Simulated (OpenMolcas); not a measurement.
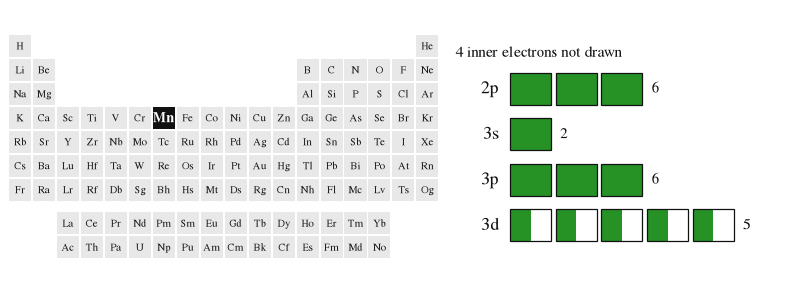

Left, the place of manganese in the periodic table; right, the outer shells of the leading configuration of the lowest level: a box for each of the 2l + 1 orbitals, shaded by the share of the shell that is filled, with the electron count at the right.

# Multiconfigurational calculation: Mn²⁺ (part 1 of 2)

System: Mn²⁺, among 4 point charges of −2 e at 1.96 Å, tetrahedron (Td), whose field is part of the energies.
Method: state-averaged CASSCF, active space 5 electrons in the shell 3d, basis ANO-RCC-VDZP, DKH2 scalar Hamiltonian, spin-orbit coupling by RASSI with atomic mean-field integrals (OpenMolcas).

Output (extracts):
```
--- SEWARD ---
Basis set label: MN.ANO-RCC...5S4P2D1F.

      Electronic valence basis set:
      ------------------
      Associated Effective Charge  25.000000 au
      Associated Actual Charge     25.000000 au
      Nuclear Model: Point charge

      Shell  nPrim  nBasis  Cartesian Spherical Contaminant
         s      21       5        X
         p      15       4        X
         d      10       2                 X
         f       6       1                 X
                  Relativistic Douglas-Kroll-Hess integrals:
                    - DKH order of Hamiltonian: 2
                    - DKH order of Properties : 0
                  Atomic mean-field integrals
--- RASSCF ---
Wave function specifications:
      -----------------------------

      Number of closed shell electrons          18
      Number of electrons in active shells       5
      Max number of holes in RAS1 space          0
      Max nr of electrons in RAS3 space          0
      Number of inactive orbitals                9
      Number of active orbitals                  5
      Number of secondary orbitals              20
      Spin quantum number                      2.5
      State symmetry                             1
Orbital specifications:
      -----------------------

      Symmetry species                           1
                                                 a
      Frozen orbitals                            0
      Inactive orbitals                          9
      Active orbitals                            5
      RAS1 orbitals                              0
      RAS2 orbitals                              5
      RAS3 orbitals                              0
      Secondary orbitals                        20
      Deleted orbitals                           0
      Number of basis functions                 34
      Number of CSFs                             1
      Number of root(s) required                 1
      Iter CI   SX   CI       RASSCF       Energy    max ROT     max BLB   max BLB  Level Ln srch  Step   QN
          iter iter root      energy       change     param      element    value   shift minimum  type update
 Nr of preliminary CI iterations:   1
      Total energies have been shifted. Add                -1000.00 au
        1   1    7    1  -160.90409528    0.00E+00  -5.94E-02   11  24 1  1.01E-01*  0.30   0.00    SX    NO
        2   1    7    1  -160.93314817   -2.91E-02*  2.98E-02    9  22 1  9.08E-02*  0.40   0.00    SX    NO
        3   1    7    1  -160.93816624   -5.02E-03* -1.30E-02    7  20 1 -3.85E-02*  0.34   0.00    SX    NO
        4   1    7    1  -160.93922109   -1.05E-03* -6.54E-03    9  22 1  2.12E-02*  0.37   0.00    SX    NO
        5   1    6    1  -160.93949882   -2.78E-04* -2.44E-03    7  20 1 -1.18E-02*  0.35   0.68    QN   YES
        6   1    6    1  -160.93959691   -9.81E-05* -8.63E-04   13  21 1 -6.11E-04*  0.36   1.06    QN   YES
        7   1    5    1  -160.93960011   -3.20E-06* -4.21E-04   13  18 1  2.06E-04*  0.36   1.49    LS   YES
        8   1    5    1  -160.93960050   -3.86E-07* -1.10E-04    9  22 1  3.21E-04*  0.36   1.00    QN   YES
        9   1    5    1  -160.93960061   -1.16E-07*  2.66E-05   10  23 1 -3.80E-05   0.36   1.15    QN   YES
       10   1    4    1  -160.93960062   -4.32E-09   8.07E-06   14  27 1  1.00E-05   0.36   1.18    QN   YES
      Convergence after 10 iterations
       11   1    4    1  -160.93960062   -2.81E-10   8.07E-06   12  25 1  2.16E-06   0.36   1.18    QN   YES
      Natural orbitals and occupation numbers for root  1
      sym 1:   1.000000   1.000000   1.000000   1.000000   1.000000
::    RASSCF root number  1 Total energy:  -1160.93960062
--- RASSCF ---
Wave function specifications:
      -----------------------------

      Number of closed shell electrons          18
      Number of electrons in active shells       5
      Max number of holes in RAS1 space          0
      Max nr of electrons in RAS3 space          0
      Number of inactive orbitals                9
      Number of active orbitals                  5
      Number of secondary orbitals              20
      Spin quantum number                      1.5
      State symmetry                             1
Orbital specifications:
      -----------------------

      Symmetry species                           1
                                                 a
      Frozen orbitals                            0
      Inactive orbitals                          9
      Active orbitals                            5
      RAS1 orbitals                              0
      RAS2 orbitals                              5
      RAS3 orbitals                              0
      Secondary orbitals                        20
      Deleted orbitals                           0
      Number of basis functions                 34
      Number of CSFs                            24
      Number of root(s) required                24
      Iter CI   SX   CI       RASSCF       Energy    max ROT     max BLB   max BLB  Level Ln srch  Step   QN
          iter iter root      energy       change     param      element    value   shift minimum  type update
 Nr of preliminary CI iterations:   1
      Total energies have been shifted. Add                -1000.00 au
        1   1    6    0  -160.75733005    0.00E+00   1.57E-02   14  27 1 -2.28E-02*  0.36   0.00    SX    NO
        2   1    7    0  -160.75879731   -1.47E-03*  4.74E-03    8  22 1 -2.55E-02*  0.33   0.00    SX    NO
        3   1    6    0  -160.75904124   -2.44E-04*  3.73E-03    8  22 1  7.72E-03*  0.34   0.00    SX    NO
        4   1    6    0  -160.75910429   -6.30E-05* -1.92E-03    8  22 1 -6.25E-03*  0.33   0.00    SX    NO
        5   1    6    0  -160.75912284   -1.86E-05* -7.06E-04    8  22 1  3.03E-03*  0.34   0.64    QN   YES
        6   1    5    0  -160.75913148   -8.64E-06*  1.43E-04   10  19 1  9.34E-05   0.33   1.02    QN   YES
        7   1    5    0  -160.75913156   -7.75E-08*  9.02E-05    8  22 1 -4.11E-05   0.33   1.63    LS   YES
        8   1    5    0  -160.75913157   -1.36E-08*  1.81E-05   14  27 1  3.36E-05   0.33   1.00    QN   YES
        9   1    3    0  -160.75913158   -2.21E-09  -4.42E-06   14  27 1  5.47E-06   0.33   1.14    QN   YES
      Convergence after  9 iterations
       10   1    3    0  -160.75913158   -8.62E-11  -4.42E-06    8  22 1  1.75E-06   0.33   1.14    QN   YES
      Natural orbitals and occupation numbers for root  1
      sym 1:   0.534555   0.990710   1.470699   0.913475   1.090560
      Natural orbitals and occupation numbers for root  2
      sym 1:   0.632057   1.189085   0.808777   0.997052   1.373030
      Natural orbitals and occupation numbers for root  3
      sym 1:   0.986422   1.425669   0.587908   0.863895   1.136106
::    RASSCF root number  1 Total energy:  -1160.79934244
::    RASSCF root number  2 Total energy:  -1160.79934244
::    RASSCF root number  3 Total energy:  -1160.79934244
::    RASSCF root number  4 Total energy:  -1160.79767205
::    RASSCF root number  5 Total energy:  -1160.79767205
::    RASSCF root number  6 Total energy:  -1160.79767205
::    RASSCF root number  7 Total energy:  -1160.79711078
::    RASSCF root number  8 Total energy:  -1160.79654206
::    RASSCF root number  9 Total energy:  -1160.79654206
::    RASSCF root number 10 Total energy:  -1160.77256779
::    RASSCF root number 11 Total energy:  -1160.77256779
::    RASSCF root number 12 Total energy:  -1160.77256779
::    RASSCF root number 13 Total energy:  -1160.76366539
::    RASSCF root number 14 Total energy:  -1160.76366539
::    RASSCF root number 15 Total energy:  -1160.76366539
::    RASSCF root number 16 Total energy:  -1160.76186157
::    RASSCF root number 17 Total energy:  -1160.76186157
::    RASSCF root number 18 Total energy:  -1160.70115672
::    RASSCF root number 19 Total energy:  -1160.70115672
::    RASSCF root number 20 Total energy:  -1160.70115672
::    RASSCF root number 21 Total energy:  -1160.70110787
::    RASSCF root number 22 Total energy:  -1160.70030625
::    RASSCF root number 23 Total energy:  -1160.70030625
::    RASSCF root number 24 Total energy:  -1160.70030625
--- RASSCF ---
Wave function specifications:
      -----------------------------

      Number of closed shell electrons          18
      Number of electrons in active shells       5
      Max number of holes in RAS1 space          0
      Max nr of electrons in RAS3 space          0
      Number of inactive orbitals                9
      Number of active orbitals                  5
      Number of secondary orbitals              20
      Spin quantum number                      0.5
      State symmetry                             1
Orbital specifications:
      -----------------------

      Symmetry species                           1
                                                 a
      Frozen orbitals                            0
      Inactive orbitals                          9
      Active orbitals                            5
      RAS1 orbitals                              0
      RAS2 orbitals                              5
      RAS3 orbitals                              0
      Secondary orbitals                        20
      Deleted orbitals                           0
      Number of basis functions                 34
      Number of CSFs                            75
      Number of root(s) required                75
      Iter CI   SX   CI       RASSCF       Energy    max ROT     max BLB   max BLB  Level Ln srch  Step   QN
          iter iter root      energy       change     param      element    value   shift minimum  type update
 Nr of preliminary CI iterations:   1
      Total energies have been shifted. Add                -1000.00 au
        1   1    6    0  -160.65192402    0.00E+00  -7.31E-03   14  27 1 -1.05E-02*  0.33   0.00    SX    NO
        2   1    6    0  -160.65243248   -5.08E-04*  2.43E-03    9  22 1 -1.65E-02*  0.32   0.00    SX    NO
        3   1    6    0  -160.65252286   -9.04E-05* -1.84E-03    9  22 1  5.51E-03*  0.32   0.00    SX    NO
        4   1    6    0  -160.65254838   -2.55E-05* -1.03E-03    9  22 1 -4.41E-03*  0.32   0.00    SX    NO
        5   1    6    0  -160.65255659   -8.21E-06* -3.75E-04    9  22 1  2.27E-03*  0.32   0.63    QN   YES
        6   1    5    0  -160.65256086   -4.27E-06*  7.56E-05   13  18 1  4.99E-05   0.32   1.02    QN   YES
        7   1    4    0  -160.65256089   -3.34E-08*  5.46E-05    9  22 1 -2.66E-05   0.32   1.68    QN   YES
        8   1    3    0  -160.65256090   -7.34E-09  -1.34E-06    9  19 1 -2.40E-06   0.32   1.01    QN   YES
      Convergence after  8 iterations
        9   1    3    0  -160.65256090   -2.07E-11  -1.34E-06    9  22 1  8.67E-07   0.32   1.01    QN   YES
      Natural orbitals and occupation numbers for root  1
      sym 1:   0.641822   1.349820   0.637078   0.978380   1.392901
      Natural orbitals and occupation numbers for root  2
      sym 1:   0.624201   0.625997   1.380648   0.995487   1.373666
      Natural orbitals and occupation numbers for root  3
      sym 1:   0.630201   1.382998   0.981447   0.642014   1.363339
::    RASSCF root number  1 Total energy:  -1160.73959317
::    RASSCF root number  2 Total energy:  -1160.73959317
::    RASSCF root number  3 Total energy:  -1160.73959317
::    RASSCF root number  4 Total energy:  -1160.73880974
::    RASSCF root number  5 Total energy:  -1160.73825873
::    RASSCF root number  6 Total energy:  -1160.73825873
::    RASSCF root number  7 Total energy:  -1160.73825873
::    RASSCF root number  8 Total energy:  -1160.73732893
::    RASSCF root number  9 Total energy:  -1160.73732893
::    RASSCF root number 10 Total energy:  -1160.73732893
::    RASSCF root number 11 Total energy:  -1160.73680874
::    RASSCF root number 12 Total energy:  -1160.73679149
::    RASSCF root number 13 Total energy:  -1160.73679149
::    RASSCF root number 14 Total energy:  -1160.71581423
::    RASSCF root number 15 Total energy:  -1160.71581423
::    RASSCF root number 16 Total energy:  -1160.71581423
::    RASSCF root number 17 Total energy:  -1160.71001885
::    RASSCF root number 18 Total energy:  -1160.71001885
::    RASSCF root number 19 Total energy:  -1160.70520510
::    RASSCF root number 20 Total energy:  -1160.70520510
::    RASSCF root number 21 Total energy:  -1160.70520510
::    RASSCF root number 22 Total energy:  -1160.70513683
::    RASSCF root number 23 Total energy:  -1160.70134616
::    RASSCF root number 24 Total energy:  -1160.70134616
::    RASSCF root number 25 Total energy:  -1160.70134616
::    RASSCF root number 26 Total energy:  -1160.69145708
::    RASSCF root number 27 Total energy:  -1160.69145708
::    RASSCF root number 28 Total energy:  -1160.69145708
::    RASSCF root number 29 Total energy:  -1160.69009947
::    RASSCF root number 30 Total energy:  -1160.69009947
```

(Continued in part 2.) Outcome of the run: converged.

Cost: the OpenMolcas run behind this took 28 s on one thread (processor not recorded). Launch command: `OMP_NUM_THREADS=1 MOLCAS_MEM=1689 MOLCAS_PROJECT=a pymolcas a.inp > a.log`.
